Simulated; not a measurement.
# CH₂N (doublet): PBE, BLYP, r2SCAN, B97M-V, PBE0, B3LYP, wB97M-V, B2PLYP over vertical spin and charge gaps, def2-QZVPP

How well do these functionals follow the top wave-function level for CH₂N (doublet) over vertical spin and charge gaps?

Computed with an electronic-structure code, Gaussian basis. Level: def2-QZVPP, all electrons in the functionals, frozen cores in the correlation of double hybrids and RPA.

The runs, in order: PBE, BLYP, r2SCAN, B97M-V, PBE0, B3LYP, wB97M-V, B2PLYP, at charge 0, doublet; charge 0, quartet; charge 1, singlet; charge 1, triplet.

2 further runs of the same task are left out: 2 set aside as unsound or not needed.

### Step 1. The system

The geometry is a PBE0/def2-TZVP stationary point (not a proven minimum).

4 atoms, charge 0, spin multiplicity 2.

Atoms are counted from 1 here; the program's logs count them from 0.

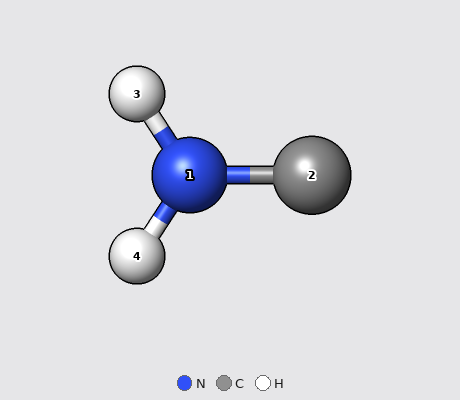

The geometry (nitrogen blue, carbon grey, hydrogen white); atoms are numbered from 1 in the order of the file.

No dispersion term is added; B97M-V, wB97M-V hold VV10 nonlocal correlation. B3LYP takes the VWN-RPA correlation.

The geometry shown and the zero of energy belong to the point charge 0, doublet. The yardstick, UCCSD(T), and other wave-function levels (R restricted, U unrestricted, valence and pair active spaces) come from earlier runs.

### Step 2. PBE, charge 0, doublet

The input, in.yaml:

```yaml
crystal:
  periodic: [false, false, false]
  atoms:
    - {symbol: N, position_ang: [0.000000, 0.000000, 0.510827]}
    - {symbol: C, position_ang: [0.000000, 0.000000, -0.774802]}
    - {symbol: H, position_ang: [0.000000, 0.856858, 1.066986]}
    - {symbol: H, position_ang: [0.000000, -0.856858, 1.066986]}
basis:
  gaussian: {orbitals: "def2-QZVPP.json"}
magnetization: {spin_polarized: true, initial_magnetization: 1}
hamiltonian: {xc: {name: PBE}}
output: {orbitals: {seedname: orbitals}}
```

Command:

```console
$ dft run in.yaml --threads 1 --pin off --events-out ev --progress --plain --max-ram 2393MiB
```

The log of the run:

```text
Functional definition: PBE
  name "PBE"
  cite "Perdew, Burke & Ernzerhof, Phys. Rev. Lett. 77, 3865 (1996) doi:10.1103/PhysRevLett.77.3865"
  parent pbe
  parameter kappa = 0.804
  parameter beta = 0.06672455060314922
  exchange = pbe_x(kappa = kappa, mu = beta*pi^2/3)
  correlation = pbe_c(beta = beta)
470 factors; their error is unknown
mean field evaluation 1: about -2547.8876 eV, gradient 4.0e1 eV
mean field evaluation 2: about -2536.6532 eV, gradient 6.2e1 eV
mean field evaluation 4: about -2553.8555 eV, gradient 6.0e0 eV
mean field evaluation 8: about -2554.0397 eV, gradient 1.8e-2 eV
mean field -2554.03966048 eV, -93.8592263324 hartree, gradient 5.8e-5 eV, S^2 0.754717; 0 other end points of the search recorded, 0 dependent functions left out
reference -2554.03969542 eV, -93.8592276163 hartree; 8, 7 occupied and 166, 167 virtual orbitals, 470 factors
Total energy: -2554.03969542 eV, -93.8592276163 hartree
```

Run time: 4 s. Hardware: 1 thread of Arm Neoverse N1, shared host.

From the report: ⟨S²⟩ of the determinant 0.755 (pure doublet: 0.75).

### Step 3. PBE, charge 0, quartet

in.yaml: that of step 2 with these lines changed.

```diff
@@ -9,3 +9,3 @@
   gaussian: {orbitals: "def2-QZVPP.json"}
-magnetization: {spin_polarized: true, initial_magnetization: 1}
+magnetization: {spin_polarized: true, initial_magnetization: 3}
 hamiltonian: {xc: {name: PBE}}
```

Launched as before.

The log of the run (excerpt; [...] marks lines left out):

```text
Functional definition: PBE
  name "PBE"
  cite "Perdew, Burke & Ernzerhof, Phys. Rev. Lett. 77, 3865 (1996) doi:10.1103/PhysRevLett.77.3865"
  parent pbe
[...]
470 factors; their error is unknown
[...]
mean field -2550.07786330 eV, -93.7136329715 hartree, gradient 2.3e-5 eV, S^2 3.753535; 0 other end points of the search recorded, 0 dependent functions left out
reference -2550.07790041 eV, -93.7136343351 hartree; 9, 6 occupied and 165, 168 virtual orbitals, 470 factors
Total energy: -2550.07790041 eV, -93.7136343351 hartree
```

Wall time 4.6 s (1 thread of Arm Neoverse N1, shared host).

From the report: ⟨S²⟩ of the determinant 3.754 (pure quartet: 3.75).

From charge 0, doublet: +382.3 kJ/mol.

### Step 4. PBE, charge 1, singlet

in.yaml: that of step 3 with these lines changed.

```diff
@@ -9,3 +9,4 @@
   gaussian: {orbitals: "def2-QZVPP.json"}
-magnetization: {spin_polarized: true, initial_magnetization: 3}
+total_charge: 1
+magnetization: {spin_polarized: true, initial_magnetization: 0}
 hamiltonian: {xc: {name: PBE}}
```

Launched as before.

The log of the run (excerpt; [...] marks lines left out):

```text
Functional definition: PBE
  name "PBE"
  cite "Perdew, Burke & Ernzerhof, Phys. Rev. Lett. 77, 3865 (1996) doi:10.1103/PhysRevLett.77.3865"
  parent pbe
[...]
470 factors; their error is unknown
[...]
mean field -2545.49376176 eV, -93.5451703471 hartree, gradient 1.2e-5 eV, S^2 0.000000; 1 other end points of the search recorded, 0 dependent functions left out
reference -2545.49378775 eV, -93.5451713021 hartree; 7, 7 occupied and 167, 167 virtual orbitals, 470 factors
Total energy: -2545.49378775 eV, -93.5451713021 hartree
```

Wall time 4.7 s (1 thread of Arm Neoverse N1, shared host).

From the report: ⟨S²⟩ of the determinant 0.000 (pure singlet: 0.00).

From charge 0, doublet: +824.6 kJ/mol.

### Step 5. PBE, charge 1, triplet

in.yaml: that of step 4 with these lines changed.

```diff
@@ -10,3 +10,3 @@
 total_charge: 1
-magnetization: {spin_polarized: true, initial_magnetization: 0}
+magnetization: {spin_polarized: true, initial_magnetization: 2}
 hamiltonian: {xc: {name: PBE}}
```

The command is unchanged.

The log of the run (excerpt; [...] marks lines left out):

```text
Functional definition: PBE
  name "PBE"
  cite "Perdew, Burke & Ernzerhof, Phys. Rev. Lett. 77, 3865 (1996) doi:10.1103/PhysRevLett.77.3865"
  parent pbe
[...]
470 factors; their error is unknown
[...]
mean field -2543.27517009 eV, -93.4636386071 hartree, gradient 3.4e-5 eV, S^2 2.030936; 0 other end points of the search recorded, 0 dependent functions left out
reference -2543.27520330 eV, -93.4636398273 hartree; 8, 6 occupied and 166, 168 virtual orbitals, 470 factors
Total energy: -2543.27520330 eV, -93.4636398273 hartree
```

Wall time 4.3 s (1 thread of Arm Neoverse N1, shared host).

From the report: ⟨S²⟩ of the determinant 2.031 (pure triplet: 2.00).

From charge 0, doublet: +1038.6 kJ/mol.

### Step 6. BLYP, charge 0, doublet

in.yaml: that of step 5 with these lines changed.

```diff
@@ -9,5 +9,3 @@
   gaussian: {orbitals: "def2-QZVPP.json"}
-total_charge: 1
-magnetization: {spin_polarized: true, initial_magnetization: 2}
-hamiltonian: {xc: {name: PBE}}
-output: {orbitals: {seedname: orbitals}}
+magnetization: {spin_polarized: true, initial_magnetization: 1}
+hamiltonian: {xc: {name: BLYP}}
```

The command is unchanged.

The log of the run (excerpt; [...] marks lines left out):

```text
Functional definition: BLYP
  name "BLYP"
  cite "Becke, Phys. Rev. A 38, 3098 (1988) doi:10.1103/PhysRevA.38.3098"
  cite "Lee, Yang & Parr, Phys. Rev. B 37, 785 (1988) doi:10.1103/PhysRevB.37.785"
[...]
470 factors; their error is unknown
[...]
mean field -2556.57355374 eV, -93.9523451923 hartree, gradient 7.0e-5 eV, S^2 0.754064; 0 other end points of the search recorded, 0 dependent functions left out
reference -2556.57381611 eV, -93.9523548340 hartree; 8, 7 occupied and 166, 167 virtual orbitals, 470 factors
Total energy: -2556.57381611 eV, -93.9523548340 hartree
```

It took 4.2 s on 1 thread of Arm Neoverse N1, shared host.

From the report: ⟨S²⟩ of the determinant 0.754 (pure doublet: 0.75).

### Step 7. BLYP, charge 0, quartet

in.yaml: that of step 6 with these lines changed.

```diff
@@ -9,3 +9,3 @@
   gaussian: {orbitals: "def2-QZVPP.json"}
-magnetization: {spin_polarized: true, initial_magnetization: 1}
+magnetization: {spin_polarized: true, initial_magnetization: 3}
 hamiltonian: {xc: {name: BLYP}}
```

Launched as before.

The log of the run (excerpt; [...] marks lines left out):

```text
Functional definition: BLYP
  name "BLYP"
  cite "Becke, Phys. Rev. A 38, 3098 (1988) doi:10.1103/PhysRevA.38.3098"
  cite "Lee, Yang & Parr, Phys. Rev. B 37, 785 (1988) doi:10.1103/PhysRevB.37.785"
[...]
470 factors; their error is unknown
[...]
mean field -2552.31386828 eV, -93.7958046388 hartree, gradient 2.0e-5 eV, S^2 3.753559; 0 other end points of the search recorded, 0 dependent functions left out
reference -2552.31412684 eV, -93.7958141407 hartree; 9, 6 occupied and 165, 168 virtual orbitals, 470 factors
Total energy: -2552.31412684 eV, -93.7958141407 hartree
```

Wall time 5.5 s (1 thread of Arm Neoverse N1, shared host).

From the report: ⟨S²⟩ of the determinant 3.754 (pure quartet: 3.75).

From charge 0, doublet: +411.0 kJ/mol.

### Step 8. BLYP, charge 1, singlet

in.yaml: that of step 7 with these lines changed.

```diff
@@ -9,3 +9,4 @@
   gaussian: {orbitals: "def2-QZVPP.json"}
-magnetization: {spin_polarized: true, initial_magnetization: 3}
+total_charge: 1
+magnetization: {spin_polarized: true, initial_magnetization: 0}
 hamiltonian: {xc: {name: BLYP}}
```

The command is unchanged.

The log of the run (excerpt; [...] marks lines left out):

```text
Functional definition: BLYP
  name "BLYP"
  cite "Becke, Phys. Rev. A 38, 3098 (1988) doi:10.1103/PhysRevA.38.3098"
  cite "Lee, Yang & Parr, Phys. Rev. B 37, 785 (1988) doi:10.1103/PhysRevB.37.785"
[...]
470 factors; their error is unknown
[...]
mean field -2548.15365206 eV, -93.6429195126 hartree, gradient 1.1e-5 eV, S^2 0.000000; 1 other end points of the search recorded, 0 dependent functions left out
reference -2548.15387955 eV, -93.6429278726 hartree; 7, 7 occupied and 167, 167 virtual orbitals, 470 factors
Total energy: -2548.15387955 eV, -93.6429278726 hartree
```

It took 5.5 s on 1 thread of Arm Neoverse N1, shared host.

From the report: ⟨S²⟩ of the determinant 0.000 (pure singlet: 0.00).

From charge 0, doublet: +812.4 kJ/mol.

### Step 9. BLYP, charge 1, triplet

in.yaml: that of step 8 with these lines changed.

```diff
@@ -10,3 +10,3 @@
 total_charge: 1
-magnetization: {spin_polarized: true, initial_magnetization: 0}
+magnetization: {spin_polarized: true, initial_magnetization: 2}
 hamiltonian: {xc: {name: BLYP}}
```

Same command.

The log of the run (excerpt; [...] marks lines left out):

```text
Functional definition: BLYP
  name "BLYP"
  cite "Becke, Phys. Rev. A 38, 3098 (1988) doi:10.1103/PhysRevA.38.3098"
  cite "Lee, Yang & Parr, Phys. Rev. B 37, 785 (1988) doi:10.1103/PhysRevB.37.785"
[...]
470 factors; their error is unknown
[...]
mean field -2545.71237744 eV, -93.5532043252 hartree, gradient 2.4e-5 eV, S^2 2.019167; 0 other end points of the search recorded, 0 dependent functions left out
reference -2545.71261508 eV, -93.5532130584 hartree; 8, 6 occupied and 166, 168 virtual orbitals, 470 factors
Total energy: -2545.71261508 eV, -93.5532130584 hartree
```

It took 4.9 s on 1 thread of Arm Neoverse N1, shared host.

From the report: ⟨S²⟩ of the determinant 2.019 (pure triplet: 2.00).

From charge 0, doublet: +1047.9 kJ/mol.

### Step 10. r2SCAN, charge 0, doublet

in.yaml: that of step 9 with these lines changed.

```diff
@@ -9,4 +9,3 @@
   gaussian: {orbitals: "def2-QZVPP.json"}
-total_charge: 1
-magnetization: {spin_polarized: true, initial_magnetization: 2}
-hamiltonian: {xc: {name: BLYP}}
+magnetization: {spin_polarized: true, initial_magnetization: 1}
+hamiltonian: {xc: {name: r2SCAN}}
```

The command is unchanged.

The log of the run (excerpt; [...] marks lines left out):

```text
Functional definition: r2SCAN
  name "r2SCAN"
  cite "Furness, Kaplan, Ning, Perdew & Sun, J. Phys. Chem. Lett. 11, 8208 (2020) doi:10.1021/acs.jpclett.0c02405"
  cite "Furness, Kaplan, Ning, Perdew & Sun, J. Phys. Chem. Lett. 11, 9248 (2020) doi:10.1021/acs.jpclett.0c03077"
  parent r2scan
[...]
470 factors; their error is unknown
[...]
mean field -2555.75227784 eV, -93.9221638594 hartree, gradient 4.0e-5 eV, S^2 0.757624; 0 other end points of the search recorded, 0 dependent functions left out
reference -2555.75229053 eV, -93.9221643257 hartree; 8, 7 occupied and 166, 167 virtual orbitals, 470 factors
Total energy: -2555.75229053 eV, -93.9221643257 hartree
```

Run time: 8 s. Hardware: 1 thread of Arm Neoverse N1, shared host.

From the report: ⟨S²⟩ of the determinant 0.758 (pure doublet: 0.75).

### Step 11. r2SCAN, charge 0, quartet

in.yaml: that of step 10 with these lines changed.

```diff
@@ -9,3 +9,3 @@
   gaussian: {orbitals: "def2-QZVPP.json"}
-magnetization: {spin_polarized: true, initial_magnetization: 1}
+magnetization: {spin_polarized: true, initial_magnetization: 3}
 hamiltonian: {xc: {name: r2SCAN}}
```

Launched as before.

The log of the run (excerpt; [...] marks lines left out):

```text
Functional definition: r2SCAN
  name "r2SCAN"
  cite "Furness, Kaplan, Ning, Perdew & Sun, J. Phys. Chem. Lett. 11, 8208 (2020) doi:10.1021/acs.jpclett.0c02405"
  cite "Furness, Kaplan, Ning, Perdew & Sun, J. Phys. Chem. Lett. 11, 9248 (2020) doi:10.1021/acs.jpclett.0c03077"
  parent r2scan
[...]
470 factors; their error is unknown
[...]
mean field -2552.11480887 eV, -93.7884893404 hartree, gradient 4.0e-5 eV, S^2 3.757130; 0 other end points of the search recorded, 0 dependent functions left out
reference -2552.11482179 eV, -93.7884898153 hartree; 9, 6 occupied and 165, 168 virtual orbitals, 470 factors
Total energy: -2552.11482179 eV, -93.7884898153 hartree
```

Run time: 7.5 s. Hardware: 1 thread of Arm Neoverse N1, shared host.

From the report: ⟨S²⟩ of the determinant 3.757 (pure quartet: 3.75).

From charge 0, doublet: +351.0 kJ/mol.

### Step 12. r2SCAN, charge 1, singlet

in.yaml: that of step 11 with these lines changed.

```diff
@@ -9,3 +9,4 @@
   gaussian: {orbitals: "def2-QZVPP.json"}
-magnetization: {spin_polarized: true, initial_magnetization: 3}
+total_charge: 1
+magnetization: {spin_polarized: true, initial_magnetization: 0}
 hamiltonian: {xc: {name: r2SCAN}}
```

The command is unchanged.

The log of the run (excerpt; [...] marks lines left out):

```text
Functional definition: r2SCAN
  name "r2SCAN"
  cite "Furness, Kaplan, Ning, Perdew & Sun, J. Phys. Chem. Lett. 11, 8208 (2020) doi:10.1021/acs.jpclett.0c02405"
  cite "Furness, Kaplan, Ning, Perdew & Sun, J. Phys. Chem. Lett. 11, 9248 (2020) doi:10.1021/acs.jpclett.0c03077"
  parent r2scan
[...]
470 factors; their error is unknown
[...]
mean field -2547.07691559 eV, -93.6033501771 hartree, gradient 5.3e-6 eV, S^2 0.000000; 1 other end points of the search recorded, 0 dependent functions left out
reference -2547.07692384 eV, -93.6033504805 hartree; 7, 7 occupied and 167, 167 virtual orbitals, 470 factors
Total energy: -2547.07692384 eV, -93.6033504805 hartree
```

Wall time 19 s (1 thread of Arm Neoverse N1, shared host); peak memory 0.28 GiB.

From the report: ⟨S²⟩ of the determinant 0.000 (pure singlet: 0.00).

From charge 0, doublet: +837.0 kJ/mol.

### Step 13. r2SCAN, charge 1, triplet

in.yaml: that of step 12 with these lines changed.

```diff
@@ -10,3 +10,3 @@
 total_charge: 1
-magnetization: {spin_polarized: true, initial_magnetization: 0}
+magnetization: {spin_polarized: true, initial_magnetization: 2}
 hamiltonian: {xc: {name: r2SCAN}}
```

The command is unchanged.

The log of the run (excerpt; [...] marks lines left out):

```text
Functional definition: r2SCAN
  name "r2SCAN"
  cite "Furness, Kaplan, Ning, Perdew & Sun, J. Phys. Chem. Lett. 11, 8208 (2020) doi:10.1021/acs.jpclett.0c02405"
  cite "Furness, Kaplan, Ning, Perdew & Sun, J. Phys. Chem. Lett. 11, 9248 (2020) doi:10.1021/acs.jpclett.0c03077"
  parent r2scan
[...]
470 factors; their error is unknown
[...]
mean field -2545.19433659 eV, -93.5341666750 hartree, gradient 7.3e-5 eV, S^2 2.057267; 0 other end points of the search recorded, 0 dependent functions left out
reference -2545.19434697 eV, -93.5341670565 hartree; 8, 6 occupied and 166, 168 virtual orbitals, 470 factors
Total energy: -2545.19434697 eV, -93.5341670565 hartree
```

Wall time 8 s (1 thread of Arm Neoverse N1, shared host).

From the report: ⟨S²⟩ of the determinant 2.057 (pure triplet: 2.00).

From charge 0, doublet: +1018.7 kJ/mol.

[end of part 1 of 3]
